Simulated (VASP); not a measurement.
# Native point defects of HfB2, part 5 of 6

Which native defect is cheapest in HfB2, and how does that change with the growth condition? The start is a cell from a database of measured crystal structures.

VASP 6.6.1, plane waves and PAW; the level of theory is named at each step.

So far, formation energy of the neutral defect (eV): step 7 (this defect's formation energies, 53 atoms, defect vacancy …) 5.55.

## 8. Relaxing the defect, 53 atoms, defect B vacancy

This step: LDA; plane waves and PAW (Hf, B) (VASP 6.6.1).

System of this step: Hf18B35. The cell holds 53 atoms: 18 Hf and 35 B. Its edges and angles: a = 9.314 Å, b = 9.314 Å, c = 6.867 Å, α = 90.0°, β = 90.0°, γ = 120.0°. It derives from HfB2. Nearest the centre at fractional (0.222, 0.111, 0.250): B42 at 1.79 Å, B36 at 1.79 Å, B40 at 1.79 Å, Hf7 at 2.48 Å, Hf8 at 2.48 Å, Hf10 at 2.48 Å, Hf9 at 2.48 Å, Hf1 at 2.48 Å.

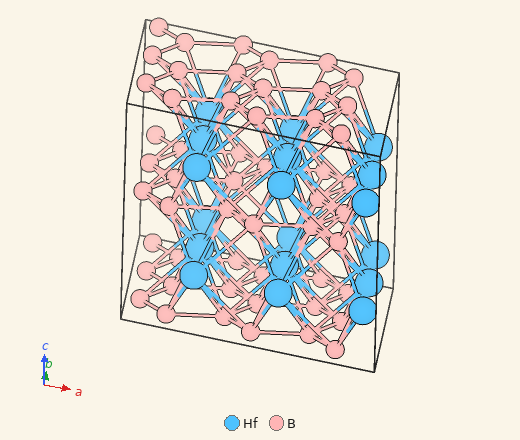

The cell of this step (hafnium blue, boron pink). Some periodic images of atoms are drawn too.

Input file INCAR:

```
SYSTEM = Hf18B35
PREC = Normal
ENCUT = 320
EDIFF = 1E-05
NELM = 120
ISMEAR = 1
SIGMA = 0.2
LREAL = Auto
ALGO = Fast
GGA = CA
NBANDS = 128
LASPH = .TRUE.
LORBIT = 11
LWAVE = .FALSE.
LCHARG = .TRUE.
KPAR = 4
NCORE = 2
IBRION = 2
NSW = 50
ISIF = 2
EDIFFG = -0.03
POTIM = 0.4
MAXMIX = 40
ISYM = 2
```

Input file POSCAR:

```
Hf18B35
1.0
    9.3136579155      0.0000000000      0.0000000000
   -4.6568289576      8.0658643569      0.0000000000
    0.0000000000      0.0000000000      6.8667089376
Hf B
18 35
Direct
    0.0000000000      0.0000000000      0.0000000000
    0.0000000000      0.0000000000      0.5000000000
    0.0000000000      0.3333333300      0.0000000000
    0.0000000000      0.3333333300      0.5000000000
    0.0000000000      0.6666666700      0.0000000000
    0.0000000000      0.6666666700      0.5000000000
    0.3333333300      0.0000000000      0.0000000000
    0.3333333300      0.0000000000      0.5000000000
    0.3333333300      0.3333333300      0.0000000000
    0.3333333300      0.3333333300      0.5000000000
    0.3333333300      0.6666666700      0.0000000000
    0.3333333300      0.6666666700      0.5000000000
    0.6666666700      0.0000000000      0.0000000000
    0.6666666700      0.0000000000      0.5000000000
    0.6666666700      0.3333333300      0.0000000000
    0.6666666700      0.3333333300      0.5000000000
    0.6666666700      0.6666666700      0.0000000000
    0.6666666700      0.6666666700      0.5000000000
    0.2222222200      0.1111111100      0.7500000000
    0.2222222200      0.4444444400      0.2500000000
    0.2222222200      0.4444444400      0.7500000000
    0.2222222200      0.7777777800      0.2500000000
    0.2222222200      0.7777777800      0.7500000000
    0.5555555600      0.1111111100      0.2500000000
    0.5555555600      0.1111111100      0.7500000000
    0.5555555600      0.4444444400      0.2500000000
    0.5555555600      0.4444444400      0.7500000000
    0.5555555600      0.7777777800      0.2500000000
    0.5555555600      0.7777777800      0.7500000000
    0.8888888900      0.1111111100      0.2500000000
    0.8888888900      0.1111111100      0.7500000000
    0.8888888900      0.4444444400      0.2500000000
    0.8888888900      0.4444444400      0.7500000000
    0.8888888900      0.7777777800      0.2500000000
    0.8888888900      0.7777777800      0.7500000000
    0.1111111100      0.2222222200      0.2500000000
    0.1111111100      0.2222222200      0.7500000000
    0.1111111100      0.5555555600      0.2500000000
    0.1111111100      0.5555555600      0.7500000000
    0.1111111100      0.8888888900      0.2500000000
    0.1111111100      0.8888888900      0.7500000000
    0.4444444400      0.2222222200      0.2500000000
    0.4444444400      0.2222222200      0.7500000000
    0.4444444400      0.5555555600      0.2500000000
    0.4444444400      0.5555555600      0.7500000000
    0.4444444400      0.8888888900      0.2500000000
    0.4444444400      0.8888888900      0.7500000000
    0.7777777800      0.2222222200      0.2500000000
    0.7777777800      0.2222222200      0.7500000000
    0.7777777800      0.5555555600      0.2500000000
    0.7777777800      0.5555555600      0.7500000000
    0.7777777800      0.8888888900      0.2500000000
    0.7777777800      0.8888888900      0.7500000000
```

Input file KPOINTS:

```
Automatic mesh
0
Gamma
3 3 4
0 0 0
```

PAW data sets: Hf and B (LDA family, release 64).

The run is started by

```bash
mpirun -np 8 vasp_std
```

The program printed:

```text
[... set-up lines as in an earlier step ...]
 entering main loop
       N       E                     dE             d eps       ncg     rms          rms(c)
DAV:   1     0.136922105507E+03    0.13692E+03   -0.56047E+04  2304   0.823E+02
DAV:   2    -0.524895090007E+03   -0.66182E+03   -0.62975E+03  2944   0.176E+02
DAV:   3    -0.557380324282E+03   -0.32485E+02   -0.31857E+02  2904   0.381E+01
DAV:   4    -0.557946984980E+03   -0.56666E+00   -0.56302E+00  2848   0.520E+00
DAV:   5    -0.557962218951E+03   -0.15234E-01   -0.15204E-01  2888   0.717E-01    0.922E+01
RMM:   6    -0.513758196168E+03    0.44204E+02   -0.96070E+01  2306   0.163E+01    0.522E+01
RMM:   7    -0.513914198016E+03   -0.15600E+00   -0.96675E+01  2306   0.155E+01    0.711E+00
RMM:   8    -0.511327022405E+03    0.25872E+01   -0.20835E+01  2304   0.850E+00    0.557E+00
RMM:   9    -0.511242101322E+03    0.84921E-01   -0.10999E+00  2329   0.268E+00    0.124E+00
RMM:  10    -0.511216546881E+03    0.25554E-01   -0.26274E-01  2334   0.957E-01    0.800E-01
RMM:  11    -0.511217072632E+03   -0.52575E-03   -0.45059E-02  2344   0.404E-01    0.228E-01
RMM:  12    -0.511218223013E+03   -0.11504E-02   -0.12375E-02  2438   0.187E-01    0.113E-01
RMM:  13    -0.511218299820E+03   -0.76807E-04   -0.64488E-03  2310   0.138E-01    0.112E-01
RMM:  14    -0.511218011036E+03    0.28878E-03   -0.82205E-04  2307   0.618E-02    0.265E-02
RMM:  15    -0.511218017492E+03   -0.64561E-05   -0.26655E-04  2331   0.282E-02    0.805E-03
RMM:  16    -0.511218019267E+03   -0.17744E-05   -0.37619E-05  1838   0.122E-02
   1 F= -.51121802E+03 E0= -.51122093E+03  d E =-.511218E+03
 curvature:   0.00 expect dE= 0.000E+00 dE for cont linesearch  0.000E+00
 trial: gam= 0.00000 g(F)=  0.173E+00 g(S)=  0.000E+00 ort = 0.000E+00 (trialstep = 0.100E+01)
 search vector abs. value=  0.173E+00
 bond charge predicted
       N       E                     dE             d eps       ncg     rms          rms(c)
DAV:   1    -0.511339114971E+03   -0.12110E+00   -0.67952E+00  2592   0.600E+00    0.979E-01
RMM:   2    -0.511330868927E+03    0.82460E-02   -0.17195E-01  2306   0.959E-01    0.106E+00
RMM:   3    -0.511328197755E+03    0.26712E-02   -0.32110E-02  2324   0.372E-01    0.178E-01
RMM:   4    -0.511328967822E+03   -0.77007E-03   -0.87916E-03  2354   0.174E-01    0.241E-01
RMM:   5    -0.511328390911E+03    0.57691E-03   -0.43803E-03  2306   0.121E-01    0.103E-01
RMM:   6    -0.511328395318E+03   -0.44062E-05   -0.60458E-04  2364   0.499E-02    0.471E-02
RMM:   7    -0.511328371051E+03    0.24267E-04   -0.12127E-04  2349   0.202E-02    0.282E-02
RMM:   8    -0.511328371845E+03   -0.79384E-06   -0.25752E-05  1662   0.960E-03
   2 F= -.51132837E+03 E0= -.51133035E+03  d E =-.110353E+00
[...]
3 F= -.51133628E+03 E0= -.51133812E+03  d E =-.118263E+00
[...]
4 F= -.51135145E+03 E0= -.51135292E+03  d E =-.151712E-01
[...]
5 F= -.51135315E+03 E0= -.51135443E+03  d E =-.168672E-01
 curvature:  -0.89 expect dE=-0.225E-02 dE for cont linesearch -0.251E-07
 trial: gam= 0.10544 g(F)=  0.253E-02 g(S)=  0.000E+00 ort = 0.261E-04 (trialstep = 0.117E+01)
 search vector abs. value=  0.280E-02
 bond charge predicted
       N       E                     dE             d eps       ncg     rms          rms(c)
DAV:   1    -0.511354932877E+03   -0.17896E-02   -0.13961E-01  2448   0.897E-01    0.149E-01
RMM:   2    -0.511355011860E+03   -0.78982E-04   -0.32884E-03  2304   0.131E-01    0.133E-01
RMM:   3    -0.511354844625E+03    0.16723E-03   -0.68306E-04  2310   0.547E-02    0.986E-02
RMM:   4    -0.511354852136E+03   -0.75108E-05   -0.14026E-04  2347   0.230E-02    0.187E-02
RMM:   5    -0.511354852138E+03   -0.26303E-08   -0.58275E-05  2240   0.139E-02
   6 F= -.51135485E+03 E0= -.51135545E+03  d E =-.170224E-02
 trial-energy change:   -0.001702  1 .order   -0.001678   -0.002952   -0.000405
 step:   1.3519(harm=  1.3519)  dis= 0.00311  next Energy=  -511.354861 (dE=-0.171E-02)
 reached required accuracy - stopping structural energy minimisation
```

Run time: 1.7 min. Hardware: 8 MPI ranks of Intel Xeon 6975P-C (Granite Rapids), shared host; peak memory 1.9 GiB; 11 min of CPU time.

Parts of OUTCAR (step 8):

```text
   NELECT =     177.0000    total number of electrons

 E-fermi :   7.8629

 k-point     1 :       0.0000    0.0000    0.0000
  band No.  band energies     occupation
    ...
     85       6.3387      2.00000
     86       6.3388      2.00000
     87       7.7697      1.70180
     88       7.8151      1.39205
     89       7.8152      1.39147
     90       8.6766     -0.00000
     91       8.6767     -0.00000
     92       9.1352     -0.00000
     93       9.1352     -0.00000
     94       9.9408     -0.00000
    ...

  Total        2.5347646      2.5347646     -9.4750035      0.0000000      0.0000000      0.0000000
  in kB        7.8727847      7.8727847    -29.4286354      0.0000000      0.0000000      0.0000000
  external PRESSURE =      -4.5610220 kB  Pullay stress =       0.0000000 kB

 POSITION                                       TOTAL-FORCE (eV/Angst)
 -----------------------------------------------------------------------------------
      0.01145      0.00661      0.02226        -0.007603     -0.004390      0.006387
      0.01145      0.00661      3.41110        -0.007603     -0.004390     -0.006387
     -1.55158      2.68822      0.01331         0.003534     -0.002040      0.011353
     -1.55158      2.68822      3.42004         0.003534     -0.002040     -0.011353
     -3.10455      5.37805      0.01331         0.000000      0.004080      0.011353
     -3.10455      5.37805      3.42004         0.000000      0.004080     -0.011353
      3.09310      0.00661      0.02226         0.007603     -0.004390      0.006387
      3.09310      0.00661      3.41110         0.007603     -0.004390     -0.006387
      1.55228      2.67540      0.02226         0.000000      0.008780      0.006387
      1.55228      2.67540      3.41110         0.000000      0.008780     -0.006387
      0.00015      5.37733      0.00367         0.001225      0.000707     -0.013305
      0.00015      5.37733      3.42969         0.001225      0.000707      0.013305
      1.55228      8.06569      0.00367        -0.000000     -0.001414     -0.013305
      1.55228      8.06569      3.42969        -0.000000     -0.001414      0.013305
      4.65613      2.68822      0.01331        -0.003534     -0.002040      0.011353
      4.65613      2.68822      3.42004        -0.003534     -0.002040     -0.011353
      3.10440      5.37733      0.00367        -0.001225      0.000707     -0.013305
      3.10440      5.37733      3.42969        -0.001225      0.000707      0.013305
      1.55228      0.89621      5.15003         0.000000      0.000000      0.000000
     -0.00796      3.58004      1.71668        -0.009845      0.004346      0.000000
     -0.00156      3.57780      5.15003         0.009597      0.003284      0.000000
     -1.56040      6.26896      1.71668        -0.001159     -0.010699      0.000000
     -1.55914      6.27561      5.15003         0.007643      0.006669      0.000000
      4.65666      0.90549      1.71668         0.008686      0.006353      0.000000
[...]
-----------------------------------------------------------------------------------
    total drift:                               -0.000073      0.000007      0.000000

  FREE ENERGIE OF THE ION-ELECTRON SYSTEM (eV)
  ---------------------------------------------------
  free  energy   TOTEN  =      -511.3548521385 eV

  energy  without entropy=     -511.3566385148  energy(sigma->0) =     -511.35544760

[... 7 parts as in an earlier step ...]

[... 11 further parts left out ...]
```

This run has no spin polarisation. Its electron count is odd, so without a moment it is a metal by construction.

The steps of the relaxation:

| step | energy less that of the first step (eV) | largest force (eV/Å) |
| --- | --- | --- |
| 1 | 0.0000 | 0.7759 |
| 2 | -0.1104 | 0.3645 |
| 3 | -0.1183 | 0.2019 |
| 4 | -0.1334 | 0.0909 |
| 5 | -0.1351 | 0.0538 |
| 6 | -0.1368 | 0.0201 |

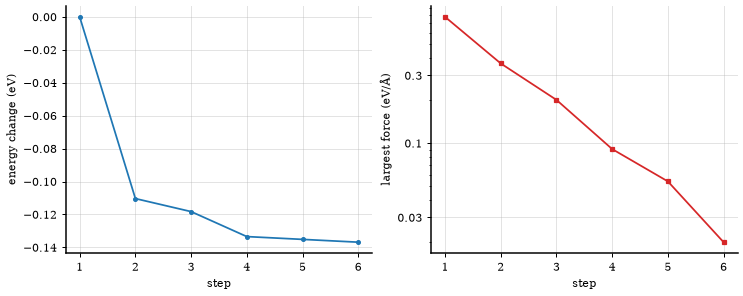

Energy and largest force along the relaxation.

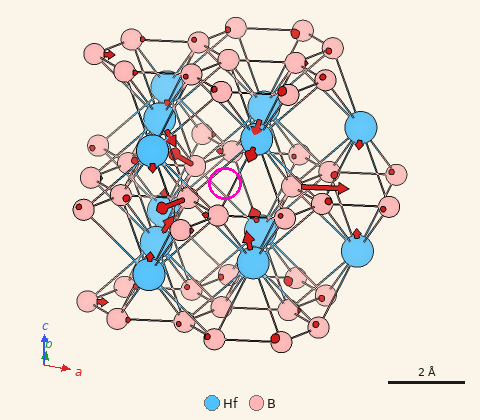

Displacements in the relaxation near the centre, exaggerated; the longest in the cell stands for 0.06 Å. A ring marks the centre wherever it is empty.

The atoms that moved most (Å):

| atom | dx | dy | dz | length |
| --- | --- | --- | --- | --- |
| B42 | 0.053 | 0.031 | 0.000 | 0.062 |
| B40 | 0.000 | -0.062 | 0.000 | 0.062 |
| B36 | -0.053 | 0.031 | 0.000 | 0.062 |
| Hf1 | 0.011 | 0.007 | 0.022 | 0.026 |
| Hf7 | -0.011 | 0.007 | 0.022 | 0.026 |
| Hf2 | 0.011 | 0.007 | -0.022 | 0.026 |
| Hf8 | -0.011 | 0.007 | -0.022 | 0.026 |
| Hf9 | 0.000 | -0.013 | 0.022 | 0.026 |

Numbers from this step:

```
electronic cycles       : 44
electrons               : 177
free energy (TOTEN)     : -511.3549 eV
energy at zero smearing : -511.3554 eV
Fermi energy            : 7.863 eV
```

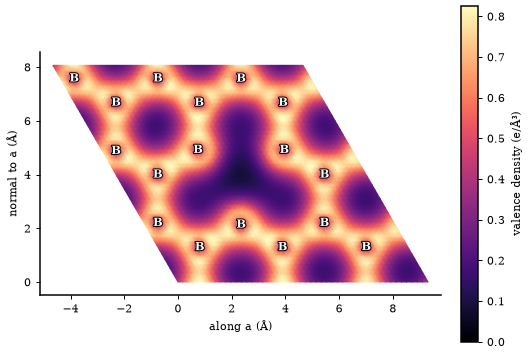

Valence density in the ab plane at fractional z = 0.250, through the centre, with atoms of B within 0.45 Å of it. It is the smooth field of the valence electrons, not physical close to the nuclei.

The run ended after 6 ionic steps, 0.137 eV below its first step, once the forces on the free atoms met EDIFFG = -0.03.

The 3 first neighbours (B) lie 1.79 Å from the site in the perfect crystal and 1.85 Å on average after the relaxation (+3.4 %).

## 9. This defect's formation energies, 53 atoms, defect vacancy, element B

This step: point defect, LDA; plane waves and PAW (VASP 6.6.1).

Derived from the runs above.

Numbers from this step:

- formation energy of the neutral defect: 3.356 eV

Formation energy:

| formation energy (eV) | largest move (Å) |
| --- | --- |
| 3.356 | 0.0616 |

The formation energy is the energy of the relaxed defect cell less that of the perfect cell, with each removed atom booked to its reference and each added atom taken from it.

References, in eV an atom: B -7.463 (crystal R-3m) and Hf -10.749 (crystal P6_3/mmc). They were run at the supercell's cutoff and functional, without U, and count each element from its own phase.

## 10. The defect cell, 54 atoms, defect Hf on the B site

This step: LDA; plane waves and PAW (Hf, B) (VASP 6.6.1).

System of this step: Hf19B35. The cell holds 54 atoms: 19 Hf and 35 B. Cell: a = 9.314 Å, b = 9.314 Å, c = 6.867 Å, α = 90.0°, β = 90.0°, γ = 120.0°. It derives from HfB2. Nearest the centre at fractional (0.222, 0.111, 0.250): Hf19 at 0.00 Å, B43 at 1.79 Å, B37 at 1.79 Å, B41 at 1.79 Å, Hf8 at 2.48 Å, Hf7 at 2.48 Å, Hf9 at 2.48 Å, Hf10 at 2.48 Å.

INCAR: that of step 8 with these lines changed.

```diff
@@ -1,2 +1,2 @@
-SYSTEM = Hf18B35
+SYSTEM = Hf19B35
 PREC = Normal
```

POSCAR: that of step 8 with these lines changed.

```diff
@@ -1,2 +1,2 @@
-Hf18B35
+Hf19B35
 1.0
@@ -6,3 +6,3 @@
 Hf B
-18 35
+19 35
 Direct
@@ -26,2 +26,3 @@
     0.6666666700      0.6666666700      0.5000000000
+    0.2222222200      0.1111111100      0.2500000000
     0.2222222200      0.1111111100      0.7500000000
```

KPOINTS is that of step 8.

The run is started by

```bash
mpirun -np 8 vasp_std
```

The program printed:

```text
[... set-up lines as in an earlier step ...]
 entering main loop
       N       E                     dE             d eps       ncg     rms          rms(c)
DAV:   1     0.167680913766E+03    0.16768E+03   -0.57615E+04  2304   0.841E+02
DAV:   2    -0.522920678860E+03   -0.69060E+03   -0.65928E+03  2968   0.180E+02
DAV:   3    -0.558402123249E+03   -0.35481E+02   -0.34735E+02  2880   0.397E+01
DAV:   4    -0.559050120670E+03   -0.64800E+00   -0.64334E+00  2856   0.555E+00
[...]
RMM:  14    -0.507670745501E+03   -0.43857E-04   -0.70118E-04  2465   0.463E-02    0.444E-02
RMM:  15    -0.507670755193E+03   -0.96922E-05   -0.15025E-04  2385   0.205E-02    0.117E-02
RMM:  16    -0.507670757210E+03   -0.20168E-05   -0.23440E-05  1631   0.828E-03
   1 F= -.50767076E+03 E0= -.50766664E+03  d E =-.507671E+03
[... from here on, the cycles between the ionic steps are left out ...]
   2 F= -.51200811E+03 E0= -.51200287E+03  d E =-.433735E+01
   3 F= -.51307422E+03 E0= -.51307196E+03  d E =-.540346E+01
   4 F= -.51337436E+03 E0= -.51337240E+03  d E =-.300140E+00
   5 F= -.51337501E+03 E0= -.51337304E+03  d E =-.300791E+00
   6 F= -.51338894E+03 E0= -.51338728E+03  d E =-.139359E-01
   7 F= -.51338947E+03 E0= -.51338788E+03  d E =-.144671E-01
   8 F= -.51339031E+03 E0= -.51338863E+03  d E =-.831810E-03
 trial-energy change:   -0.000832  1 .order   -0.000831   -0.001392   -0.000270
 step:   1.2234(harm=  1.2234)  dis= 0.00321  next Energy=  -513.390337 (dE=-0.863E-03)
 reached required accuracy - stopping structural energy minimisation
```

Run time: 2.5 min. Hardware: 8 MPI ranks; peak memory 1.9 GiB; 16 min of CPU time.

From OUTCAR (step 10):

```text
  Total       36.4120137     36.4120137     20.7326091      0.0000000      0.0000000      0.0000000
  in kB      113.0929268    113.0929268     64.3938967      0.0000000      0.0000000      0.0000000
  external PRESSURE =      96.8599168 kB  Pullay stress =       0.0000000 kB

 POSITION                                       TOTAL-FORCE (eV/Angst)
 -----------------------------------------------------------------------------------
      4.58627      8.02513      6.80793         0.001896      0.001095     -0.000524
      4.58627      8.02513      3.49213         0.001896      0.001095      0.000524
      7.73186      2.70566      6.84781         0.002319     -0.001339      0.001841
      7.73186      2.70566      3.45226         0.002319     -0.001339     -0.001841
      6.20911      5.34316      6.84781         0.000000      0.002677      0.001841
      6.20911      5.34316      3.45226         0.000000      0.002677     -0.001841
     -1.48171      8.02513      6.80793        -0.001896      0.001095     -0.000524
     -1.48171      8.02513      3.49213        -0.001896      0.001095      0.000524
      1.55228      2.77010      6.80793        -0.000000     -0.002189     -0.000524
      1.55228      2.77010      3.49213        -0.000000     -0.002189      0.000524
      0.00054      5.37756      0.00742        -0.007377     -0.004259      0.007295
      0.00054      5.37756      3.42593        -0.007377     -0.004259     -0.007295
      1.55228      8.06524      0.00742         0.000000      0.008518      0.007295
      1.55228      8.06524      3.42593         0.000000      0.008518     -0.007295
[...]
-----------------------------------------------------------------------------------
    total drift:                                0.000039     -0.000055      0.000000

  FREE ENERGIE OF THE ION-ELECTRON SYSTEM (eV)
  ---------------------------------------------------
  free  energy   TOTEN  =      -513.3903058422 eV

  energy  without entropy=     -513.3852888980  energy(sigma->0) =     -513.38863353

[... 3 parts as in an earlier step ...]

[... 1 further part left out ...]
[key lines of the parts left out:]
E-fermi :   8.4576
```

Step by step:

```csv
step,energy less that of the first step (eV),largest force (eV/Å)
1,0.0000,11.7130
2,-4.3374,4.6148
3,-5.4035,0.9370
4,-5.7036,0.1824
5,-5.7043,0.1758
6,-5.7182,0.0653
7,-5.7187,0.0646
8,-5.7195,0.0139
```

The atoms that moved most (Å):

```csv
atom,dx,dy,dz,length
B43,0.261,0.150,0.000,0.301
B37,-0.261,0.150,0.000,0.301
B41,0.000,-0.301,0.000,0.301
Hf7,0.071,-0.041,-0.059,0.100
Hf8,0.071,-0.041,0.059,0.100
Hf1,-0.071,-0.041,-0.059,0.100
Hf2,-0.071,-0.041,0.059,0.100
Hf10,0.000,0.081,0.059,0.100
```

The run ended after 8 ionic steps, 5.720 eV below its first step, once the forces on the free atoms met EDIFFG = -0.03.

The 3 first neighbours (B) lie 1.79 Å from the site in the perfect crystal and 2.09 Å on average after the relaxation (+16.8 %).

## 11. Energies of this defect, 54 atoms, defect substitution, element B

This step: point defect, LDA; plane waves and PAW (VASP 6.6.1).

Derived from the runs above.

The formation energy is the energy of the relaxed defect cell less that of the perfect cell, with each removed atom booked to its reference and each added atom taken from it.

References, in eV an atom: B -7.463 (crystal R-3m) and Hf -10.749 (crystal P6_3/mmc). They were run at the supercell's cutoff and functional, without U, and count each element from its own phase.

[end of part 5 of 6]

[Lines on the potential files, build, host, timing and source positions are cut from VASP's logs without a mark.]

[Logs are printed without paths, hosts, clocks, repeated set-up lines and the standing remarks that a program may print on its own settings, such as how far it seeks lower states.]

[Hosts, paths, dates, database ids (printed as entryN), source tags and the programs' standing remarks are cut or masked in the printed files.]

[Runs that stopped without an error message from VASP are left out.]

[In band tables of VASP the shares of atoms and orbitals are scaled to a sum of 1 inside the atoms' spheres.]
